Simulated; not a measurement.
In doubt: one-shot GW on d or f shells is unsure, so the values of those runs are not to be relied on.

Related calculations, starting from Ag3AuSe2 (I4_132).

It takes space group I4_132 (No. 214, cubic). The conventional cell has a = 9.950 Å, b = 9.950 Å, c = 9.950 Å, α = 90.00°, β = 90.00°, γ = 90.00°. Nearest to Ag lie 4 Se at 2.74 to 2.87 Å and 2 Au at 3.01 Å and 2 Ag at 3.01 Å. Nearest to Se lie 1 Au at 2.48 Å and 6 Ag at 2.74 to 2.87 Å. Au has 2 Se at 2.48 Å nearest. Farther neighbours and most contacts between anions are not listed.

```yaml
crystal:
  lattice:
    - [-4.97500, 4.97500, 4.97500]
    - [4.97500, -4.97500, 4.97500]
    - [4.97500, 4.97500, -4.97500]
  atoms:
    - { symbol: Ag, position: [0.25000, 0.62071, 0.37071] }
    - { symbol: Ag, position: [0.62071, 0.75000, 0.37071] }
    - { symbol: Ag, position: [0.75000, 0.87929, 0.12929] }
    - { symbol: Ag, position: [0.87929, 0.25000, 0.12929] }
    - { symbol: Ag, position: [0.37071, 0.25000, 0.62071] }
    - { symbol: Ag, position: [0.37071, 0.62071, 0.75000] }
    - { symbol: Ag, position: [0.12929, 0.75000, 0.87929] }
    - { symbol: Ag, position: [0.12929, 0.87929, 0.25000] }
    - { symbol: Ag, position: [0.25000, 0.12929, 0.87929] }
    - { symbol: Ag, position: [0.62071, 0.37071, 0.25000] }
    - { symbol: Ag, position: [0.75000, 0.37071, 0.62071] }
    - { symbol: Ag, position: [0.87929, 0.12929, 0.75000] }
    - { symbol: Se, position: [0.53781, 0.53781, 0.53781] }
    - { symbol: Se, position: [0.53781, 0.50000, 0.00000] }
    - { symbol: Se, position: [0.50000, 0.00000, 0.96219] }
    - { symbol: Se, position: [0.00000, 0.53781, 0.50000] }
    - { symbol: Se, position: [0.96219, 0.50000, 0.00000] }
    - { symbol: Se, position: [0.96219, 0.96219, 0.96219] }
    - { symbol: Se, position: [0.00000, 0.96219, 0.50000] }
    - { symbol: Se, position: [0.50000, 0.00000, 0.53781] }
    - { symbol: Au, position: [0.25000, 0.25000, 0.25000] }
    - { symbol: Au, position: [0.25000, 0.50000, 0.00000] }
    - { symbol: Au, position: [0.50000, 0.00000, 0.25000] }
    - { symbol: Au, position: [0.00000, 0.25000, 0.50000] }
```

Geometry: measured cell, ions relaxed with r2SCAN. The runs that relaxed it are not among those shown. Spin-orbit coupling is left out unless a run names it.

G0W0 on r2SCAN, 2×2×2 mesh, hard PAW files, bands and screening cutoff raised together. Program: an electronic-structure code.

| run | 1000 / bands | G0W0 gap (eV) |
| --- | --- | --- |
| 5456 bands, 280 eV | 0.1833 | 0.636 |
| 1686 bands, 120 eV | 0.5931 | 0.632 |
| 1016 bands, 80 eV | 0.9843 | 0.605 |

Question: Fit the values against 1000 / bands by a straight line and predict the withheld run, 3145 bands, 190 eV (1000 / bands = 0.318). How good is the prediction?

Least squares: the means are x = 0.5869 and y = 0.624 eV; Σ(x − x̄)(y − ȳ) = -0.01219 and Σ(x − x̄)² = 0.3208, so the slope is -0.03799.

G0W0: 0.647 −0.0380 x eV, with an r.m.s. residual of 0.006 eV. It predicts 0.635 eV; the run gave 0.630 eV, a miss of −0.005 eV, 16 % of the range of the series.

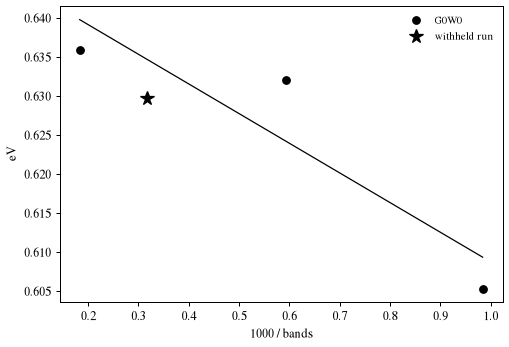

The fit and the withheld run.

The intercept estimates the gap at the basis limit on this mesh.

Limits: not at the basis limit; d shell near the gap, gap tends to lie low; no spin-orbit coupling; coarse k mesh.

[Paths, hosts, dates, memory and timing lines, banners, echoed tables and standing remarks are left out of the program output.]

Measured cost of this study's runs, whether or not they are used above (G0W0, r2SCAN, Ag3AuSe2, 24 atoms, k-mesh 2×2×2, cutoff 930 eV, contour deformation), all on 1 × NVIDIA GB200 (shared by up to 2 runs) with 16 threads of Arm Neoverse V2, shared host:

| empty bands | screening cutoff | wall time |
| --- | --- | --- |
| 800 | 80 eV | 16 s |
| 1470 | 120 eV | 30 s |
| 2929 | 190 eV | 67 s |
| 5240 | 280 eV | 4.4 min |

[Logs are printed without paths, hosts, clocks, repeated set-up lines and the standing remarks that a program may print on its own settings, such as how far it seeks lower states.]

[Runs of the session that timed out or met a known fault of the program may be left out.]

[Cells called generated may have been cut or substituted from an entry of the Crystallography Open Database or the Materials Project.]

[Hosts, paths, dates, database ids (printed as entryN), source tags and the programs' standing remarks are cut or masked in the printed files.]
